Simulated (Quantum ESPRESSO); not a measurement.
# Infrared spectrum of Li₂O from first principles

Li₂O (space group Fm3̄m, No. 225), with a = 4.491 Å. The modes were computed with LDA in Quantum ESPRESSO (a plane-wave cutoff of 1143 eV and 8 × 8 × 8 k-points), at the computed lattice constants. Each line is drawn with a width of 10 cm⁻¹, chosen for the plot; the lines are those of transverse modes, and the longitudinal ones of polar modes lie higher.

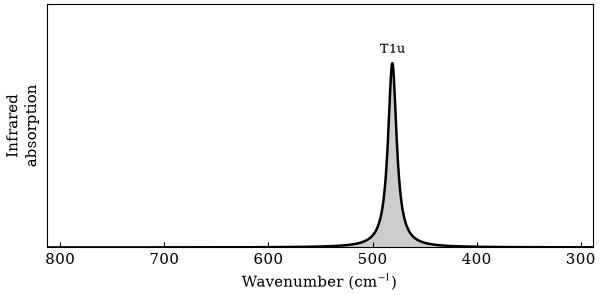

## Questions

1. At which wavenumber is the strongest infrared line?
2. How many lines does the infrared spectrum show, counting those above 3 % of the strongest?

## Answers

1. 481.0 cm⁻¹.
2. One, although there are 6 optical modes at the zone centre.

| frequency (cm⁻¹) | modes | symmetry | infrared (strongest = 100) |
| --- | --- | --- | --- |
| 481.0 | 3 | T1u | 100 |
| 562.8 | 3 | T2g | 0 |

Wall times in the study that this comes from, which may hold more runs than are used here (LDA, Li2O, 3 atoms, k-mesh 8×8×8, cutoff 84 Ry), on shared hosts:

| program | run | q-mesh | hardware | wall time |
| --- | --- | --- | --- | --- |
| Quantum ESPRESSO's pw.x | SCF | – | 4 MPI ranks of Arm Neoverse V1 | 3.5 s |
| Quantum ESPRESSO's ph.x | phonons by linear response | 4×4×4 | 4 MPI ranks of Arm Neoverse V1 | 22 min |
| Quantum ESPRESSO's dynmat.x | zone-centre modes, IR and Raman | – | 1 thread of Arm Neoverse V1 | 0.45 s |

Each time is that of one step. Some steps read the files of earlier runs, which need not all be listed here.

[This study's Quantum ESPRESSO runs used version 7.5.]
